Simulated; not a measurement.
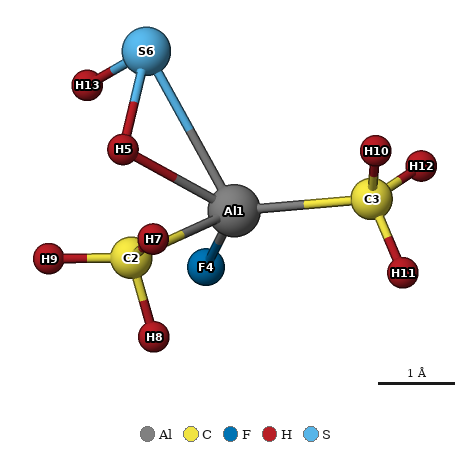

Figure 1. The structure as given in the input (ball-and-stick view, seen at an oblique angle; atoms are numbered from 1 in the order of the input). Sticks mark near contacts. Bond lengths as drawn: Al–C 1.94 to 2.07 Å, Al–F 1.66 Å, Al–H 1.85 Å, Al–S 2.41 Å, C–H 1.09 to 1.10 Å and H–S 1.34 to 1.58 Å.

Molecular dynamics, with input and output: C2H8AlFS (part 1 of 4)

C2H8AlFS, computed with RKS PBE-D4/def2-SVP.

Figures and captions count atoms from 1; the log counts them from 0 in places.

What the program printed
```
Functional definition: PBE
  name "PBE"
  cite "Perdew, Burke & Ernzerhof, Phys. Rev. Lett. 77, 3865 (1996) doi:10.1103/PhysRevLett.77.3865"
  parent pbe
  parameter kappa = 0.804
  parameter beta = 0.06672455060314922
  exchange = pbe_x(kappa = kappa, mu = beta*pi^2/3)
  correlation = pbe_c(beta = beta)
1326 factors; their error is unknown
mean field evaluation 1: about -22316.3347 eV, gradient 8.3e1 eV
mean field evaluation 2: about -22281.7354 eV, gradient 1.4e2 eV
mean field evaluation 4: about -22332.2077 eV, gradient 1.1e1 eV
mean field evaluation 8: about -22332.4870 eV, gradient 3.5e-1 eV
mean field evaluation 16: about -22332.4235 eV, gradient 2.3e-4 eV
mean field -22332.42345122 eV, -820.7014243720 hartree, gradient 2.9e-5 eV, S^2 0.000000; 0 other end points of the search recorded, 0 dependent functions left out
the calculation of the forces begins
reference -22332.42349232 eV, -820.7014258823 hartree; 29, 29 occupied and 89, 89 virtual orbitals, 1326 factors
md step     0: t =     0.00 fs  T =   100.0 K  F+E_penalty+E_count = -22332.69671992 eV  E_kin = 0.142186 eV  conserved = -22332.55453392 eV  (29 SCF iters)
these checks for a lower state are left out or cut short: starts, cluster_reference, orbital_swaps, neighbouring_geometries, increment
1326 factors; their error is unknown
mean field -22332.41920740 eV, -820.7012684145 hartree, gradient 2.0e-5 eV, S^2 0.000000; 0 other end points of the search recorded, 0 dependent functions left out
the calculation of the forces begins
reference -22332.41924847 eV, -820.7012699239 hartree; 29, 29 occupied and 89, 89 virtual orbitals, 1326 factors
md step     1: t =     0.50 fs  T =    97.0 K  F+E_penalty+E_count = -22332.69242249 eV  E_kin = 0.137951 eV  conserved = -22332.55447184 eV  (31 SCF iters)
[... from here on the SCF iterations and repeated set-up lines of each step are left out, up to the last step ...]
md step     2: t =     1.00 fs  T =    94.7 K  F+E_penalty+E_count = -22332.68914768 eV  E_kin = 0.134683 eV  conserved = -22332.55446472 eV  (31 SCF iters)
md step     3: t =     1.50 fs  T =    93.2 K  F+E_penalty+E_count = -22332.68700522 eV  E_kin = 0.132490 eV  conserved = -22332.55451579 eV  (31 SCF iters)
md step     4: t =     2.00 fs  T =    91.8 K  F+E_penalty+E_count = -22332.68519749 eV  E_kin = 0.130595 eV  conserved = -22332.55460443 eV  (30 SCF iters)
md step     5: t =     2.50 fs  T =    89.8 K  F+E_penalty+E_count = -22332.68234409 eV  E_kin = 0.127655 eV  conserved = -22332.55469218 eV  (30 SCF iters)
md step     6: t =     3.00 fs  T =    86.0 K  F+E_penalty+E_count = -22332.67707111 eV  E_kin = 0.122338 eV  conserved = -22332.55473895 eV  (31 SCF iters)
md step     7: t =     3.50 fs  T =    80.1 K  F+E_penalty+E_count = -22332.66863027 eV  E_kin = 0.113919 eV  conserved = -22332.55471961 eV  (31 SCF iters)
md step     8: t =     4.00 fs  T =    72.2 K  F+E_penalty+E_count = -22332.65729554 eV  E_kin = 0.102675 eV  conserved = -22332.55463278 eV  (31 SCF iters)
md step     9: t =     4.50 fs  T =    63.2 K  F+E_penalty+E_count = -22332.64439103 eV  E_kin = 0.089907 eV  conserved = -22332.55450014 eV  (31 SCF iters)
md step    10: t =     5.00 fs  T =    54.6 K  F+E_penalty+E_count = -22332.63196038 eV  E_kin = 0.077625 eV  conserved = -22332.55435745 eV  (31 SCF iters)
md step    11: t =     5.50 fs  T =    47.8 K  F+E_penalty+E_count = -22332.62221558 eV  E_kin = 0.068002 eV  conserved = -22332.55424187 eV  (30 SCF iters)
md step    12: t =     6.00 fs  T =    44.2 K  F+E_penalty+E_count = -22332.61695639 eV  E_kin = 0.062811 eV  conserved = -22332.55418159 eV  (31 SCF iters)
md step    13: t =     6.50 fs  T =    44.3 K  F+E_penalty+E_count = -22332.61712766 eV  E_kin = 0.062984 eV  conserved = -22332.55418914 eV  (31 SCF iters)
md step    14: t =     7.00 fs  T =    48.1 K  F+E_penalty+E_count = -22332.62262071 eV  E_kin = 0.068418 eV  conserved = -22332.55425888 eV  (30 SCF iters)
md step    15: t =     7.50 fs  T =    54.9 K  F+E_penalty+E_count = -22332.63235223 eV  E_kin = 0.078052 eV  conserved = -22332.55437083 eV  (31 SCF iters)
md step    16: t =     8.00 fs  T =    63.4 K  F+E_penalty+E_count = -22332.64457829 eV  E_kin = 0.090171 eV  conserved = -22332.55449596 eV  (31 SCF iters)
md step    17: t =     8.50 fs  T =    72.3 K  F+E_penalty+E_count = -22332.65735140 eV  E_kin = 0.102859 eV  conserved = -22332.55460395 eV  (31 SCF iters)
md step    18: t =     9.00 fs  T =    80.5 K  F+E_penalty+E_count = -22332.66899488 eV  E_kin = 0.114462 eV  conserved = -22332.55467180 eV  (31 SCF iters)
md step    19: t =     9.50 fs  T =    87.2 K  F+E_penalty+E_count = -22332.67846580 eV  E_kin = 0.123947 eV  conserved = -22332.55468917 eV  (31 SCF iters)
md step    20: t =    10.00 fs  T =    92.2 K  F+E_penalty+E_count = -22332.68551670 eV  E_kin = 0.131061 eV  conserved = -22332.55466063 eV  (31 SCF iters)
md step    21: t =    10.50 fs  T =    95.8 K  F+E_penalty+E_count = -22332.69062250 eV  E_kin = 0.136260 eV  conserved = -22332.55460367 eV  (31 SCF iters)
md step    22: t =    11.00 fs  T =    98.8 K  F+E_penalty+E_count = -22332.69470309 eV  E_kin = 0.140438 eV  conserved = -22332.55454354 eV  (30 SCF iters)
md step    23: t =    11.50 fs  T =   101.7 K  F+E_penalty+E_count = -22332.69872189 eV  E_kin = 0.144533 eV  conserved = -22332.55450647 eV  (31 SCF iters)
md step    24: t =    12.00 fs  T =   104.9 K  F+E_penalty+E_count = -22332.70327359 eV  E_kin = 0.149121 eV  conserved = -22332.55451121 eV  (31 SCF iters)
md step    25: t =    12.50 fs  T =   108.4 K  F+E_penalty+E_count = -22332.70829427 eV  E_kin = 0.154133 eV  conserved = -22332.55456094 eV  (31 SCF iters)
md step    26: t =    13.00 fs  T =   111.7 K  F+E_penalty+E_count = -22332.71301429 eV  E_kin = 0.158815 eV  conserved = -22332.55464032 eV  (31 SCF iters)
md step    27: t =    13.50 fs  T =   113.9 K  F+E_penalty+E_count = -22332.71620097 eV  E_kin = 0.161965 eV  conserved = -22332.55471949 eV  (31 SCF iters)
md step    28: t =    14.00 fs  T =   114.2 K  F+E_penalty+E_count = -22332.71662087 eV  E_kin = 0.162380 eV  conserved = -22332.55476588 eV  (31 SCF iters)
md step    29: t =    14.50 fs  T =   112.1 K  F+E_penalty+E_count = -22332.71354267 eV  E_kin = 0.159349 eV  conserved = -22332.55475823 eV  (31 SCF iters)
md step    30: t =    15.00 fs  T =   107.6 K  F+E_penalty+E_count = -22332.70707538 eV  E_kin = 0.152985 eV  conserved = -22332.55469335 eV  (30 SCF iters)
md step    31: t =    15.50 fs  T =   101.5 K  F+E_penalty+E_count = -22332.69822067 eV  E_kin = 0.144272 eV  conserved = -22332.55458675 eV  (31 SCF iters)
md step    32: t =    16.00 fs  T =    94.8 K  F+E_penalty+E_count = -22332.68863568 eV  E_kin = 0.134842 eV  conserved = -22332.55446576 eV  (31 SCF iters)
md step    33: t =    16.50 fs  T =    89.0 K  F+E_penalty+E_count = -22332.68020994 eV  E_kin = 0.126552 eV  conserved = -22332.55436100 eV  (31 SCF iters)
md step    34: t =    17.00 fs  T =    85.1 K  F+E_penalty+E_count = -22332.67459616 eV  E_kin = 0.121034 eV  conserved = -22332.55429585 eV  (31 SCF iters)
md step    35: t =    17.50 fs  T =    83.9 K  F+E_penalty+E_count = -22332.67283350 eV  E_kin = 0.119315 eV  conserved = -22332.55428280 eV  (31 SCF iters)
md step    36: t =    18.00 fs  T =    85.5 K  F+E_penalty+E_count = -22332.67514642 eV  E_kin = 0.121622 eV  conserved = -22332.55432093 eV  (31 SCF iters)
md step    37: t =    18.50 fs  T =    89.6 K  F+E_penalty+E_count = -22332.68095912 eV  E_kin = 0.127393 eV  conserved = -22332.55439626 eV  (31 SCF iters)
md step    38: t =    19.00 fs  T =    95.3 K  F+E_penalty+E_count = -22332.68911475 eV  E_kin = 0.135495 eV  conserved = -22332.55448565 eV  (31 SCF iters)
md step    39: t =    19.50 fs  T =   101.7 K  F+E_penalty+E_count = -22332.69824024 eV  E_kin = 0.144583 eV  conserved = -22332.55456244 eV  (30 SCF iters)
md step    40: t =    20.00 fs  T =   108.0 K  F+E_penalty+E_count = -22332.70716392 eV  E_kin = 0.153507 eV  conserved = -22332.55460380 eV  (31 SCF iters)
md step    41: t =    20.50 fs  T =   113.7 K  F+E_penalty+E_count = -22332.71527362 eV  E_kin = 0.161666 eV  conserved = -22332.55459713 eV  (31 SCF iters)
md step    42: t =    21.00 fs  T =   119.0 K  F+E_penalty+E_count = -22332.72271159 eV  E_kin = 0.169201 eV  conserved = -22332.55454431 eV  (30 SCF iters)
md step    43: t =    21.50 fs  T =   124.4 K  F+E_penalty+E_count = -22332.73033529 eV  E_kin = 0.176950 eV  conserved = -22332.55446352 eV  (30 SCF iters)
md step    44: t =    22.00 fs  T =   130.9 K  F+E_penalty+E_count = -22332.73942399 eV  E_kin = 0.186160 eV  conserved = -22332.55438701 eV  (30 SCF iters)
md step    45: t =    22.50 fs  T =   139.2 K  F+E_penalty+E_count = -22332.75117657 eV  E_kin = 0.197993 eV  conserved = -22332.55435154 eV  (31 SCF iters)
md step    46: t =    23.00 fs  T =   149.8 K  F+E_penalty+E_count = -22332.76613659 eV  E_kin = 0.212961 eV  conserved = -22332.55438645 eV  (31 SCF iters)
md step    47: t =    23.50 fs  T =   162.1 K  F+E_penalty+E_count = -22332.78374862 eV  E_kin = 0.230503 eV  conserved = -22332.55449787 eV  (31 SCF iters)
md step    48: t =    24.00 fs  T =   175.1 K  F+E_penalty+E_count = -22332.80227489 eV  E_kin = 0.248904 eV  conserved = -22332.55466053 eV  (31 SCF iters)
md step    49: t =    24.50 fs  T =   186.9 K  F+E_penalty+E_count = -22332.81919294 eV  E_kin = 0.265689 eV  conserved = -22332.55482352 eV  (31 SCF iters)
md step    50: t =    25.00 fs  T =   195.8 K  F+E_penalty+E_count = -22332.83198134 eV  E_kin = 0.278392 eV  conserved = -22332.55492972 eV  (31 SCF iters)
md step    51: t =    25.50 fs  T =   200.7 K  F+E_penalty+E_count = -22332.83899415 eV  E_kin = 0.285402 eV  conserved = -22332.55494026 eV  (31 SCF iters)
md step    52: t =    26.00 fs  T =   201.5 K  F+E_penalty+E_count = -22332.84006009 eV  E_kin = 0.286551 eV  conserved = -22332.55485029 eV  (30 SCF iters)
md step    53: t =    26.50 fs  T =   199.2 K  F+E_penalty+E_count = -22332.83657044 eV  E_kin = 0.283204 eV  conserved = -22332.55468712 eV  (31 SCF iters)
md step    54: t =    27.00 fs  T =   195.4 K  F+E_penalty+E_count = -22332.83106006 eV  E_kin = 0.277848 eV  conserved = -22332.55449886 eV  (31 SCF iters)
md step    55: t =    27.50 fs  T =   192.3 K  F+E_penalty+E_count = -22332.82647052 eV  E_kin = 0.273375 eV  conserved = -22332.55433520 eV  (31 SCF iters)
md step    56: t =    28.00 fs  T =   191.5 K  F+E_penalty+E_count = -22332.82537153 eV  E_kin = 0.272318 eV  conserved = -22332.55423342 eV  (31 SCF iters)
md step    57: t =    28.50 fs  T =   194.3 K  F+E_penalty+E_count = -22332.82936570 eV  E_kin = 0.276262 eV  conserved = -22332.55421151 eV  (30 SCF iters)
md step    58: t =    29.00 fs  T =   200.8 K  F+E_penalty+E_count = -22332.83879796 eV  E_kin = 0.285551 eV  conserved = -22332.55426683 eV  (30 SCF iters)
md step    59: t =    29.50 fs  T =   210.5 K  F+E_penalty+E_count = -22332.85279006 eV  E_kin = 0.299325 eV  conserved = -22332.55437982 eV  (29 SCF iters)
md step    60: t =    30.00 fs  T =   222.1 K  F+E_penalty+E_count = -22332.86954781 eV  E_kin = 0.315814 eV  conserved = -22332.55451973 eV  (29 SCF iters)
md step    61: t =    30.50 fs  T =   234.1 K  F+E_penalty+E_count = -22332.88685225 eV  E_kin = 0.332831 eV  conserved = -22332.55465108 eV  (29 SCF iters)
md step    62: t =    31.00 fs  T =   245.0 K  F+E_penalty+E_count = -22332.90262881 eV  E_kin = 0.348331 eV  conserved = -22332.55474080 eV  (29 SCF iters)
md step    63: t =    31.50 fs  T =   253.8 K  F+E_penalty+E_count = -22332.91547717 eV  E_kin = 0.360935 eV  conserved = -22332.55476435 eV  (29 SCF iters)
md step    64: t =    32.00 fs  T =   260.4 K  F+E_penalty+E_count = -22332.92504729 eV  E_kin = 0.370300 eV  conserved = -22332.55471440 eV  (29 SCF iters)
md step    65: t =    32.50 fs  T =   265.3 K  F+E_penalty+E_count = -22332.93214975 eV  E_kin = 0.377221 eV  conserved = -22332.55460372 eV  (29 SCF iters)
md step    66: t =    33.00 fs  T =   269.7 K  F+E_penalty+E_count = -22332.93854057 eV  E_kin = 0.383421 eV  conserved = -22332.55446604 eV  (29 SCF iters)
md step    67: t =    33.50 fs  T =   275.0 K  F+E_penalty+E_count = -22332.94638354 eV  E_kin = 0.391013 eV  conserved = -22332.55434866 eV  (29 SCF iters)
md step    68: t =    34.00 fs  T =   282.6 K  F+E_penalty+E_count = -22332.95750393 eV  E_kin = 0.401770 eV  conserved = -22332.55429929 eV  (28 SCF iters)
md step    69: t =    34.50 fs  T =   292.9 K  F+E_penalty+E_count = -22332.97265209 eV  E_kin = 0.416406 eV  conserved = -22332.55434760 eV  (29 SCF iters)
md step    70: t =    35.00 fs  T =   305.3 K  F+E_penalty+E_count = -22332.99105742 eV  E_kin = 0.434145 eV  conserved = -22332.55449023 eV  (29 SCF iters)
md step    71: t =    35.50 fs  T =   318.5 K  F+E_penalty+E_count = -22333.01049515 eV  E_kin = 0.452791 eV  conserved = -22332.55468827 eV  (29 SCF iters)
md step    72: t =    36.00 fs  T =   330.1 K  F+E_penalty+E_count = -22333.02789783 eV  E_kin = 0.469334 eV  conserved = -22332.55488039 eV  (29 SCF iters)
md step    73: t =    36.50 fs  T =   338.2 K  F+E_penalty+E_count = -22333.04030628 eV  E_kin = 0.480872 eV  conserved = -22332.55500655 eV  (30 SCF iters)
md step    74: t =    37.00 fs  T =   341.5 K  F+E_penalty+E_count = -22333.04580240 eV  E_kin = 0.485529 eV  conserved = -22332.55502973 eV  (30 SCF iters, 3 dispersion substeps)
md step    75: t =    37.50 fs  T =   339.7 K  F+E_penalty+E_count = -22333.04408935 eV  E_kin = 0.483023 eV  conserved = -22332.55494649 eV  (30 SCF iters, 3 dispersion substeps)
md step    76: t =    38.00 fs  T =   333.9 K  F+E_penalty+E_count = -22333.03654902 eV  E_kin = 0.474718 eV  conserved = -22332.55478445 eV  (30 SCF iters, 3 dispersion substeps)
md step    77: t =    38.50 fs  T =   325.8 K  F+E_penalty+E_count = -22333.02581080 eV  E_kin = 0.463210 eV  conserved = -22332.55459077 eV  (30 SCF iters, 3 dispersion substeps)
md step    78: t =    39.00 fs  T =   317.6 K  F+E_penalty+E_count = -22333.01501137 eV  E_kin = 0.451592 eV  conserved = -22332.55441696 eV  (30 SCF iters, 3 dispersion substeps)
md step    79: t =    39.50 fs  T =   311.3 K  F+E_penalty+E_count = -22333.00698327 eV  E_kin = 0.442655 eV  conserved = -22332.55430440 eV  (29 SCF iters, 3 dispersion substeps)
these checks for a lower state are left out or cut short: starts, cluster_reference, orbital_swaps, neighbouring_geometries, increment
1326 factors; their error is unknown
mean field -22332.74013644 eV, -820.7130623391 hartree, gradient 2.4e-5 eV, S^2 0.000000; 0 other end points of the search recorded, 0 dependent functions left out
the calculation of the forces begins
reference -22332.74017656 eV, -820.7130638138 hartree; 29, 29 occupied and 89, 89 virtual orbitals, 1326 factors
1326 factors; their error is unknown
mean field evaluation 672: about -22332.8088 eV, gradient 6.3e-1 eV
mean field -22332.74013644 eV, -820.7130623391 hartree, gradient 2.4e-5 eV, S^2 0.000000; 1 other end points of the search recorded, 0 dependent functions left out
the calculation of the forces begins
reference -22332.74017656 eV, -820.7130638138 hartree; 29, 29 occupied and 89, 89 virtual orbitals, 1326 factors
md step    80: t =    40.00 fs  T =   308.2 K  F+E_penalty+E_count = -22333.00359267 eV  E_kin = 0.438239 eV  conserved = -22332.55427613 eV  (29 SCF iters, 3 dispersion substeps)
```

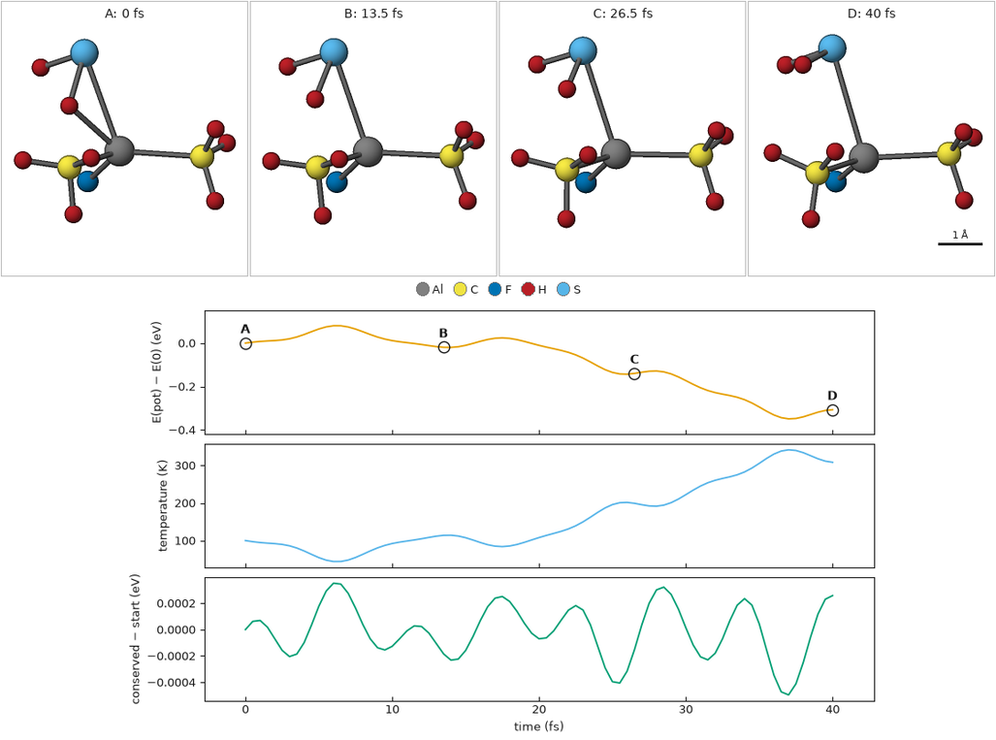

Figure 2. Frames of the molecular dynamics (ball-and-stick, seen at a tilt) above the curves, on which the letters mark them. The trajectory kept here has 81 frames over 40 fs. The temperature starts at 100 K, ranges from 44 to 341 K and averages 233 K over the second half. The potential energy ends 0.307 eV below its first value. The conserved quantity stays within 0.00085 eV. After an unweighted best fit of the last frame on the first, the root-mean-square displacement is 0.34 Å, and H5 has moved furthest (0.89 Å).

```
Total energy: -22333.00363279 eV, -820.7227456515 hartree
Atom 0 at    -0.525743    -0.277038     0.098995 Å, force     0.454761    -0.364622    -0.712951 eV/Å
Atom 1 at     1.123935    -0.283726     1.166198 Å, force     0.932451     0.619149     0.562849 eV/Å
Atom 2 at    -0.420009    -0.808985    -1.801771 Å, force     0.007526    -0.480786    -0.197586 eV/Å
Atom 3 at    -1.955667    -0.576883     0.942987 Å, force    -0.318272     0.095674     0.186771 eV/Å
Atom 4 at     0.574277     2.202204     0.716730 Å, force    -0.300671     0.210518    -0.412379 eV/Å
Atom 5 at    -0.603045     2.353920     0.000085 Å, force     0.748241    -0.164868    -0.026543 eV/Å
Atom 6 at     2.041299     0.048207     0.584196 Å, force    -0.626866    -0.078697     0.144591 eV/Å
Atom 7 at     1.468913    -1.248103     1.630566 Å, force    -0.424213     0.333811    -0.042642 eV/Å
Atom 8 at     1.013226     0.488648     2.003098 Å, force     0.181584    -0.753734    -0.371057 eV/Å
Atom 9 at     0.528877    -0.448844    -2.314731 Å, force    -0.819572    -0.201007     0.231565 eV/Å
Atom 10 at    -0.377586    -1.938095    -1.795051 Å, force     0.229968     0.398941     0.050038 eV/Å
Atom 11 at    -1.338121    -0.623572    -2.419250 Å, force     0.447250     0.310627     0.102039 eV/Å
Atom 12 at    -1.264177     2.335197     1.165553 Å, force    -0.512187     0.074993     0.485304 eV/Å
Dipole moment:     0.276477     0.661044     0.090921 e Å
```

Trajectory as extended XYZ (Å, eV, eV/Å), 59 of the 81 frames kept, from step=0 to step=80
```
13
Properties=species:S:1:pos:R:3:forces:R:3 step=0 time_fs=0.0 energy=-22332.69672 temperature=100.0
Al   -0.6165   -0.1492    0.0073    0.4889   0.0875  -0.4847
C     1.1065   -0.1286    1.1560   -0.3364   0.1624  -0.2185
C    -0.3657   -0.8821   -1.7692   -0.0298   0.1482   0.3640
F    -1.8959   -0.5741    0.9812   -0.7109  -0.2415   0.5320
H     0.4053    1.2158    0.7295    0.1717  -0.0799   0.1552
S    -0.5661    2.2560    0.0460    0.1199   0.3523  -0.5362
H     2.0293   -0.0875    0.5737    0.4700   0.0188  -0.2864
H     0.9308   -1.1833    1.4228   -0.0584  -0.4708   0.1166
H     1.2689    0.3706    2.1149    0.0886   0.2414   0.4789
H     0.4493   -0.3825   -2.3006    0.4048   0.2415  -0.2727
H    -0.1281   -1.9494   -1.7312    0.1202  -0.5292   0.0323
H    -1.2714   -0.7696   -2.3714   -0.4566   0.0690  -0.2857
H    -1.3464    2.2640    1.1410   -0.2717   0.0003   0.4051
13
Properties=species:S:1:pos:R:3:forces:R:3 step=1 time_fs=0.5 energy=-22332.69242 temperature=97.0
Al   -0.6162   -0.1498    0.0081    0.5374   0.0822  -0.4743
C     1.1079   -0.1281    1.1557   -0.4714  -0.0361  -0.2162
C    -0.3664   -0.8825   -1.7694   -0.1285   0.1187   0.3514
F    -1.8964   -0.5743    0.9806   -0.7211  -0.2409   0.5368
H     0.4039    1.2247    0.7318    0.1715  -0.0837   0.1406
S    -0.5664    2.2562    0.0456    0.1737   0.3602  -0.6037
H     2.0291   -0.0845    0.5745    0.5216  -0.0073  -0.3137
H     0.9282   -1.1841    1.4321   -0.0163  -0.3690   0.0298
H     1.2700    0.3594    2.1166    0.1070   0.3531   0.5743
H     0.4444   -0.3833   -2.3024    0.4998   0.2848  -0.2917
H    -0.1243   -1.9506   -1.7307    0.0637  -0.4664   0.0059
H    -1.2708   -0.7568   -2.3755   -0.4028  -0.0018  -0.2206
H    -1.3398    2.2644    1.1411   -0.3346   0.0063   0.4815
```

Time and hardware: the run behind this (13 atoms in its input) took 52 s (wall time) on 8 threads of Arm Neoverse V2. Command: `dft run in.yaml --threads 8 --pin off --events-out ev --progress --plain --max-ram 19148MiB`. The host was shared, so the time is rough. The program was a development build.
